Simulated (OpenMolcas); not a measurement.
**Pt⁵⁺ among point charges: CASSCF and CASPT2 levels and susceptibility**

How does a field of 6 point charges split the states of Pt⁵⁺, and what χT follows?

Program: OpenMolcas 26.06. Level of theory: state-averaged CASSCF and CASPT2, spin-orbit coupling by RASSI with atomic mean-field integrals. These are calculated values, not measurements, unless marked.

### 1 Starting point

| Quantity | Value |
| --- | --- |
| Species | Pt⁵⁺ (platinum, Z = 78, 73 electrons) |
| Basis | ANO-RCC-VTZP [8s7p5d3f1g], 84 functions |
| Scalar Hamiltonian | DKH2, point nucleus |
| Inactive shells | 1s 2s 2p 3s 3p 3d 4s 4p 4d 4f 5s 5p |
| Active space | 5 electrons in 5 orbitals (5d) |
| Some configurations of this space | 5d5 |
| Orbitals | optimised for each spin and parity, averaged over all roots |

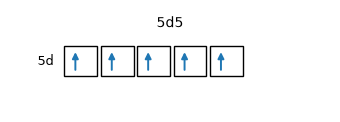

Outer shells as boxes.

The ion sits among 6 point charges of -1.7 e arranged as a trigonal prism (D3h), 2.06 Å from the ion, with a polar angle of 52.0° against the regular 49.1°.

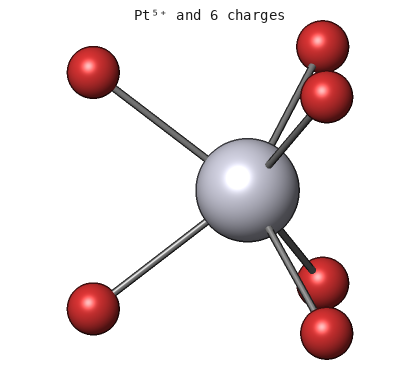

The ion and the point charges (red).

The work runs as a chain of OpenMolcas steps in one folder; each step below is one input file. Labels, J, g values, rates, χT and fits are worked out afterwards by a script from the matrices that RASSI stores.

### 2 GATEWAY and SEWARD: basis and integrals

Contents of a.inp:

```
&GATEWAY
Coord
1

Pt 0.0 0.0 0.0
Basis=ANO-RCC-VTZP
Group=NoSym
NoMove
AngMom=0.0 0.0 0.0
AMFI
XField
6 Angstrom 0
1.624320 0.000000 1.266959 -1.700000
-0.812160 1.406702 1.266959 -1.700000
-0.812160 -1.406702 1.266959 -1.700000
1.624320 0.000000 -1.266959 -1.700000
-0.812160 1.406702 -1.266959 -1.700000
-0.812160 -1.406702 -1.266959 -1.700000
&SEWARD
```

Command:

```console
OMP_NUM_THREADS=1 MOLCAS_MEM=1689 MOLCAS_PROJECT=a pymolcas a.inp > a.log
```

The log of the run:

```text
Basis set label: PT.ANO-RCC...8S7P5D3F1G.

      Electronic valence basis set:
      ------------------
      Associated Effective Charge  78.000000 au
      Associated Actual Charge     78.000000 au
      Nuclear Model: Point charge

      Shell  nPrim  nBasis  Cartesian Spherical Contaminant
         s      24       8        X
         p      21       7        X
         d      15       5                 X
         f      11       3                 X
         g       4       1                 X
                  Relativistic Douglas-Kroll-Hess integrals:
                    - DKH order of Hamiltonian: 2
                    - DKH order of Properties : 0
                  Atomic mean-field integrals
```

### 3 CASSCF: sextets, 1 root

Contents of a.inp:

```
&RASSCF
FileOrb=start.orb
Symmetry=1
Spin=6
nActEl=5 0 0
Inactive=34
Ras2=5
CIRoot=1 1 1
SDav=1
CIMx=300
Iter=120 100
PrWF=0.3
OrbListing=Nothing
MaxOrb=0
>>> COPY $Project.JobIph JOB001
```

start.orb holds the contracted functions of the basis, ordered by shell, or the orbitals of the step before.

The log of the run:

```text
Wave function specifications:
      -----------------------------

      Number of closed shell electrons          68
      Number of electrons in active shells       5
      Max number of holes in RAS1 space          0
      Max nr of electrons in RAS3 space          0
      Number of inactive orbitals               34
      Number of active orbitals                  5
      Number of secondary orbitals              45
      Spin quantum number                      2.5
      State symmetry                             1
Orbital specifications:
      -----------------------

      Symmetry species                           1
                                                 a
      Frozen orbitals                            0
      Inactive orbitals                         34
      Active orbitals                            5
      RAS1 orbitals                              0
      RAS2 orbitals                              5
      RAS3 orbitals                              0
      Secondary orbitals                        45
      Deleted orbitals                           0
      Number of basis functions                 84
      Number of CSFs                             1
      Number of root(s) required                 1
      Iter CI   SX   CI       RASSCF       Energy    max ROT     max BLB   max BLB  Level Ln srch  Step   QN
          iter iter root      energy       change     param      element    value   shift minimum  type update
 Nr of preliminary CI iterations:   1
      Total energies have been shifted. Add               -18000.00 au
        1   1   10    1  -402.74272075    0.00E+00   2.23E-01*  38  55 1  5.17E-01*  0.00   0.00    SX    NO
        2   1   11    1  -403.38025728   -6.38E-01* -3.61E-02   28  73 1  1.85E-01*  0.00   0.00    SX    NO
        3   1   10    1  -403.42092617   -4.07E-02*  1.28E-02   30  75 1 -1.06E-01*  0.00   0.00    SX    NO
        4   1   10    1  -403.42856826   -7.64E-03*  9.34E-03   27  72 1  6.17E-02*  0.00   0.00    SX    NO
        5   1   10    1  -403.43138426   -2.82E-03*  3.75E-03   30  75 1 -3.91E-02*  0.00   0.61    QN   YES
        6   1    7    1  -403.43324056   -1.86E-03*  9.55E-05   24  69 1 -1.13E-03*  0.00   1.03    QN   YES
        7   1    5    1  -403.43324200   -1.44E-06* -1.23E-05   33  47 1  1.96E-05   0.00   1.00    QN   YES
        8   1    4    1  -403.43324200   -9.57E-10  -4.40E-06   33  47 1  3.91E-06   0.00   1.21    QN   YES
      Convergence after  8 iterations
        9   1    4    1  -403.43324200   -2.55E-11  -4.40E-06   34  48 1 -4.84E-07   0.00   1.21    QN   YES
      Natural orbitals and occupation numbers for root  1
      sym 1:   1.000000   1.000000   1.000000   1.000000   1.000000
::    RASSCF root number  1 Total energy: -18403.43324200
```

### 4 Reference wave functions, quartets, 24 roots

Contents of a.inp:

```
&RASSCF
FileOrb=start.orb
Symmetry=1
Spin=4
nActEl=5 0 0
Inactive=34
Ras2=5
CIRoot=24 24 1
SDav=24
CIMx=300
Iter=120 100
PrWF=0.3
OrbListing=Nothing
MaxOrb=0
>>> COPY $Project.JobIph JOB002
```

Command:

```console
OMP_NUM_THREADS=1 MOLCAS_MEM=1689 MOLCAS_PROJECT=a pymolcas a.inp > a.log
```

The log of the run (excerpt; [...] marks lines left out):

```text
[...]
      Number of active orbitals                  5
[...]
      Spin quantum number                      1.5
[...]
      Active orbitals                            5
[...]
      Number of CSFs                            24
      Number of root(s) required                24
[...]
      Convergence after  7 iterations
[...]
      Natural orbitals and occupation numbers for root  1
      sym 1:   1.110683   0.332136   1.671183   0.889317   0.996681
      Natural orbitals and occupation numbers for root  2
      sym 1:   0.332136   0.996681   0.889317   1.110683   1.671183
      Natural orbitals and occupation numbers for root  3
      sym 1:   0.808461   0.808461   1.191539   1.191539   1.000000
::    RASSCF root number  1 Total energy: -18403.30427831
::    RASSCF root number  2 Total energy: -18403.30427831
::    RASSCF root number  3 Total energy: -18403.29939021
[...]
::    RASSCF root number 21 Total energy: -18403.20253036
::    RASSCF root number 22 Total energy: -18403.20248998
::    RASSCF root number 23 Total energy: -18403.20161489
::    RASSCF root number 24 Total energy: -18403.20161488
```

### 5 CASSCF: doublets, 75 roots

Contents of a.inp:

```
&RASSCF
FileOrb=start.orb
Symmetry=1
Spin=2
nActEl=5 0 0
Inactive=34
Ras2=5
CIRoot=75 75 1
SDav=75
CIMx=300
Iter=120 100
PrWF=0.3
OrbListing=Nothing
MaxOrb=0
>>> COPY $Project.JobIph JOB003
```

The log of the run (excerpt; [...] marks lines left out):

```text
[...]
      Number of active orbitals                  5
[...]
      Spin quantum number                      0.5
[...]
      Active orbitals                            5
[...]
      Number of CSFs                            75
      Number of root(s) required                75
[...]
      Convergence after  7 iterations
[...]
      Natural orbitals and occupation numbers for root  1
      sym 1:   0.430812   1.520965   1.644601   0.431151   0.972471
      Natural orbitals and occupation numbers for root  2
      sym 1:   0.431151   1.644600   0.430812   0.972471   1.520965
      Natural orbitals and occupation numbers for root  3
      sym 1:   0.685901   0.685901   1.351665   1.138267   1.138266
::    RASSCF root number  1 Total energy: -18403.24592311
::    RASSCF root number  2 Total energy: -18403.24592311
::    RASSCF root number  3 Total energy: -18403.24238120
[...]
::    RASSCF root number 27 Total energy: -18403.19463185
::    RASSCF root number 28 Total energy: -18403.19282088
::    RASSCF root number 29 Total energy: -18403.19282088
::    RASSCF root number 30 Total energy: -18403.19106883
```

### 6 State interaction with spin-orbit coupling

Contents of a.inp:

```
&RASSI
NrOfJobIphs=3 1 24 75
1
1 2 3 4 5 6 7 8 9 10 11 12 13 14 15 16 17 18 19 20 21 22 23 24
1 2 3 4 5 6 7 8 9 10 11 12 13 14 15 16 17 18 19 20 21 22 23 24 25 26 27
28 29 30 31 32 33 34 35 36 37 38 39 40 41 42 43 44 45 46 47 48 49 50 51
52 53 54 55 56 57 58 59 60 61 62 63 64 65 66 67 68 69 70 71 72 73 74 75
IphNames
JOB001
JOB002
JOB003
EJob
SpinOrbit
DIPRint=1.0
SOCoupling=1000.0
Subsets=2
Property=9
'ANGMOM' 1 'ANGMOM' 2 'ANGMOM' 3 'MLTPL  1' 1 'MLTPL  1' 2 'MLTPL  1' 3
'AMFI' 1 'AMFI' 2 'AMFI' 3
SOProperty=3
'ANGMOM' 1 'ANGMOM' 2 'ANGMOM' 3
```

The log of the run:

```text
SPIN-FREE ENERGIES:
  (Shifted by EMIN (a.u.) =     -18403.4332419993)

 SF State       Relative EMIN(au)   Rel lowest level(eV)    D:o, cm**(-1)      L_eff

     1             0.0000000000        0.0000000000              0.0000         0.0
     2             0.1289636857        3.5092806628          28304.2574         3.6
     3             0.1289636880        3.5092807252          28304.2579         3.6
     4             0.1338517846        3.6422926117          29377.0711         4.0
     5             0.1340190768        3.6468448634          29413.7875         4.0
     6             0.1360684194        3.7026103149          29863.5662         4.0
     7             0.1368193517        3.7230442254          30028.3768         4.0
     8             0.1368193517        3.7230442254          30028.3768         4.0
     9             0.1373594382        3.7377407276          30146.9121         4.0
    10             0.1373594382        3.7377407276          30146.9121         4.0
    11             0.1602803247        4.3614498240          35177.4652         2.1
    12             0.1602803247        4.3614498240          35177.4652         2.1
    13             0.1611802065        4.3859368530          35374.9664         1.0
    14             0.1659682802        4.5162269783          36425.8271         2.0
    15             0.1659682802        4.5162269783          36425.8271         2.0
    16             0.1690248123        4.5993994513          37096.6584         2.0
    17             0.1719124648        4.6779764806          37730.4248         1.9
    18             0.1719124710        4.6779766482          37730.4262         1.9
    26             0.1873188872        5.0972065901          41111.7437         5.6
    27             0.1873188890        5.0972066405          41111.7441         5.6
    28             0.1908607950        5.1935868107          41889.1026         5.8
    29             0.1909004031        5.1946646040          41897.7956         5.8
    30             0.1922356796        5.2309993287          42190.8549         5.9
    31             0.1922356821        5.2309993953          42190.8555         5.9
    32             0.1927752825        5.2456826707          42309.2841         5.9
    33             0.1927752825        5.2456826707          42309.2841         5.9
    34             0.1950672855        5.3080512496          42812.3206         6.0
    35             0.1966621032        5.3514484506          43162.3426         6.0
    36             0.1966621032        5.3514484506          43162.3426         6.0
    37             0.1975542086        5.3757238738          43358.1371         6.0
    38             0.1975559042        5.3757700154          43358.5093         6.0
    39             0.2133766208        5.8062736451          46830.7552         2.7
    40             0.2133766208        5.8062736451          46830.7552         2.7
    41             0.2161822824        5.8826195863          47446.5267         3.2
    42             0.2161822842        5.8826196362          47446.5271         3.2
    43             0.2219558705        6.0397269215          48713.6829         3.6
    44             0.2220492186        6.0422670536          48734.1704         3.6
    45             0.2230842898        6.0704327757          48961.3423         2.0
    19             0.2269265432        6.1749858162          49804.6194         3.0
    20             0.2269265432        6.1749858162          49804.6194         3.0
Eigenvalues of complex Hamiltonian:
   -----------------------------------
  (Shifted by EMIN (a.u.) =     -18403.4332419993)

 SO State       Relative EMIN(au)   Rel lowest level(eV)    D:o, cm**(-1)     J-value

     1            -0.0238273580        0.0000000000              0.0000         1.2
     2            -0.0238273580        0.0000000000              0.0000         1.2
     3            -0.0229233054        0.0246005234            198.4166         2.1
     4            -0.0229233054        0.0246005234            198.4166         2.1
     5            -0.0228211666        0.0273798610            220.8335         2.5
     6            -0.0228211666        0.0273798610            220.8335         2.5
     7             0.0703255117        2.5620301035          20664.1664         1.4
     8             0.0703255117        2.5620301035          20664.1664         1.4
     9             0.0771960528        2.7489870503          22172.0758         2.5
    10             0.0771960528        2.7489870503          22172.0758         2.5
    11             0.0848514843        2.9573019534          23852.2488         2.2
    12             0.0848514843        2.9573019534          23852.2488         2.2
    13             0.1033760291        3.4613804972          27917.9165         1.7
    14             0.1033760291        3.4613804972          27917.9165         1.7
    15             0.1050052057        3.5057126500          28275.4794         2.9
    16             0.1050052057        3.5057126500          28275.4794         2.9
    17             0.1063490914        3.5422816433          28570.4282         2.5
    18             0.1063490914        3.5422816433          28570.4282         2.5
    19             0.1063747258        3.5429791925          28576.0543         3.4
    20             0.1063747258        3.5429791925          28576.0543         3.4
    21             0.1091629468        3.6188505499          29187.9981         3.2
    22             0.1091629468        3.6188505499          29187.9981         3.2
    23             0.1108425297        3.6645543303          29556.6240         3.0
    24             0.1108425297        3.6645543303          29556.6240         3.0
    25             0.1121363809        3.6997618151          29840.5915         4.4
    26             0.1121363809        3.6997618151          29840.5915         4.4
    27             0.1128345528        3.7187600387          29993.8225         4.5
    28             0.1128345528        3.7187600387          29993.8225         4.5
    29             0.1129532934        3.7219911349          30019.8830         4.2
    30             0.1129532934        3.7219911349          30019.8830         4.2
    31             0.1160407593        3.8060053621          30697.5035         1.9
    32             0.1160407593        3.8060053621          30697.5035         1.9
    33             0.1184203569        3.8707575130          31219.7648         3.9
    34             0.1184203569        3.8707575130          31219.7648         3.9
    35             0.1186506176        3.8770232246          31270.3012         2.5
    36             0.1186506176        3.8770232246          31270.3012         2.5
    37             0.1187407455        3.8794757303          31290.0820         4.1
    38             0.1187407455        3.8794757303          31290.0820         4.1
    39             0.1190500574        3.8878925361          31357.9681         2.4
    40             0.1190500574        3.8878925361          31357.9681         2.4
    41             0.1208482396        3.9368235658          31752.6234         3.2
Weights of the five most important spin-orbit-free states for each spin-orbit state.

 SO State  Total energy (au)           Spin-free states, spin, and weights
 -------------------------------------------------------------------------------------------------------
    1        -0.023827       1 2.5  0.8388   12 1.5  0.0297   11 1.5  0.0297    2 1.5  0.0204    3 1.5  0.0204
    2        -0.023827       1 2.5  0.8388   12 1.5  0.0297   11 1.5  0.0297    2 1.5  0.0204    3 1.5  0.0204
    3        -0.022923       1 2.5  0.8545   13 1.5  0.0490   17 1.5  0.0198   18 1.5  0.0198    3 1.5  0.0101
    4        -0.022923       1 2.5  0.8545   13 1.5  0.0490   17 1.5  0.0198   18 1.5  0.0198    3 1.5  0.0101
    5        -0.022821       1 2.5  0.8539   13 1.5  0.0742   18 1.5  0.0186   17 1.5  0.0186    2 1.5  0.0073
    6        -0.022821       1 2.5  0.8539   13 1.5  0.0742   18 1.5  0.0186   17 1.5  0.0186    2 1.5  0.0073
    7         0.070326      41 0.5  0.0713   42 0.5  0.0713    1 2.5  0.0692    9 1.5  0.0630   10 1.5  0.0630
    8         0.070326      41 0.5  0.0713   42 0.5  0.0713    1 2.5  0.0692    9 1.5  0.0630   10 1.5  0.0630
    9         0.077196       3 1.5  0.1233    2 1.5  0.1233   40 0.5  0.0879   39 0.5  0.0879   46 0.5  0.0766
   10         0.077196       3 1.5  0.1233    2 1.5  0.1233   40 0.5  0.0879   39 0.5  0.0879   46 0.5  0.0766
   11         0.084851      16 1.5  0.0753    8 1.5  0.0750    7 1.5  0.0750   49 0.5  0.0672   50 0.5  0.0672
   12         0.084851      16 1.5  0.0753    8 1.5  0.0750    7 1.5  0.0750   49 0.5  0.0672   50 0.5  0.0672
```

These steps took 42 s in all on 1 thread of Intel Xeon Platinum 8488C (Sapphire Rapids), shared host.

Spin-free states, with their symmetry labels:

| state | degeneracy | E (cm-1) | free-ion L (%) |
| --- | --- | --- | --- |
| 6A1 | 1 | 0 | S (100) |
| 4E | 2 | 28304 | G (80) |
| 4A2 | 1 | 29377 | G (96) |
| 4A1 | 1 | 29414 | G (96) |
| 4A1 | 1 | 29864 | G (100) |
| 4E | 2 | 30028 | G (100) |
| 4E | 2 | 30147 | G (100) |
| 4E | 2 | 35177 | D (56) |
| 4A2 | 1 | 35375 | P (100) |
| 4E | 2 | 36426 | D (100) |
| 4A1 | 1 | 37097 | D (100) |
| 4E | 2 | 37730 | P (52) |
| 2E | 2 | 41112 | I (78) |
| 2A1 | 1 | 41889 | I (89) |
| 2A2 | 1 | 41898 | I (89) |
| 2E | 2 | 42191 | I (92) |
| 2E | 2 | 42309 | I (92) |
| 2A1 | 1 | 42812 | I (99) |
| 2E | 2 | 43162 | I (100) |
| doublet | 2 | 43358 | I (100) |
| 2E | 2 | 46831 | D (62) |
| 2E | 2 | 47447 | D (62) |
| 2A1 | 1 | 48714 | F (62) |
| 2A2 | 1 | 48734 | F (62) |

With spin-orbit coupling:

```csv
E (cm-1),Degeneracy,Label,2S+1,g
0.0,2,E1/2,6,0.00 0.00 9.64
198.4,2,E3/2,6,0.00 0.00 5.81
220.8,2,E1/2,6,1.93 5.80 5.80
20664,2,E1/2,4,0.00 0.00 5.64
22172,2,E1/2,4,0.72 2.69 2.69
23852,2,E3/2,4,0.00 0.00 3.16
27918,2,E1/2,4,0.05 0.05 7.78
28275,2,E3/2,4,0.00 0.00 3.42
28570,2,E1/2,4,0.06 0.06 5.26
28576,2,E1/2,4,2.57 3.08 3.08
29188,2,E3/2,4,0.00 0.00 4.06
29557,2,E3/2,4,0.00 0.00 11.59
29841,2,E1/2,4,1.10 4.79 4.79
29994,2,E1/2,4,0.37 0.37 6.29
30020,2,E1/2,4,0.35 0.35 8.94
30698,2,E1/2,4,0.00 0.00 13.45
31220,2,E1/2,4,0.13 3.37 3.37
31270,2,E3/2,4,0.00 0.00 3.70
31290,2,E3/2,4,0.00 0.00 3.63
31358,2,E3/2,4,0.00 0.00 9.75
31753,2,E1/2,4,0.04 0.04 1.80
31877,2,E1/2,4,0.17 0.17 4.73
32130,2,E3/2,4,0.00 0.00 2.60
32299,2,E1/2,4,0.26 0.26 7.44
```

The table of states holds 24 of 66 computed; the rest, higher up, is left out. Labels of spin-orbit levels are those of the rotation subgroup (D3 for D3h). Principal g values are given for doublets only; a zero marks a field direction without first-order Zeeman splitting.

Powder χT (cm³ K/mol): 2.92 at 2 K, 2.95 at 5 K, 2.99 at 10 K, 3.07 at 20 K, 3.31 at 50 K, 3.65 at 100 K, 3.84 at 150 K, 3.94 at 200 K, 3.99 at 250 K, 4.02 at 300 K.

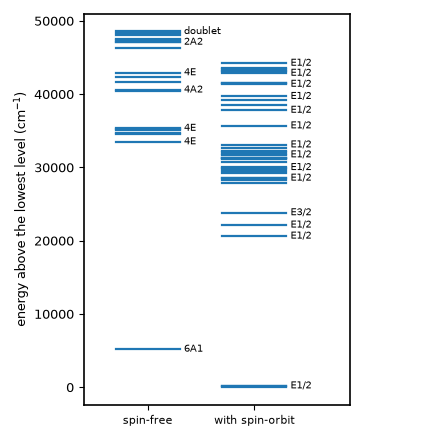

The states in the field without (left) and with (right) spin-orbit coupling.

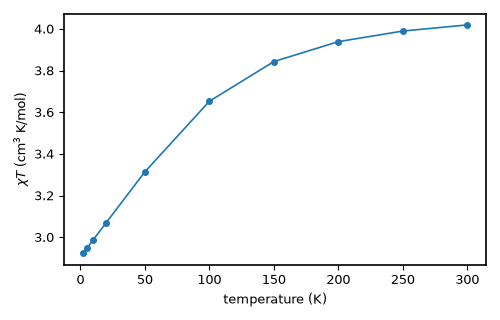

χT against temperature.

(Part 1 of 2 ends here.)
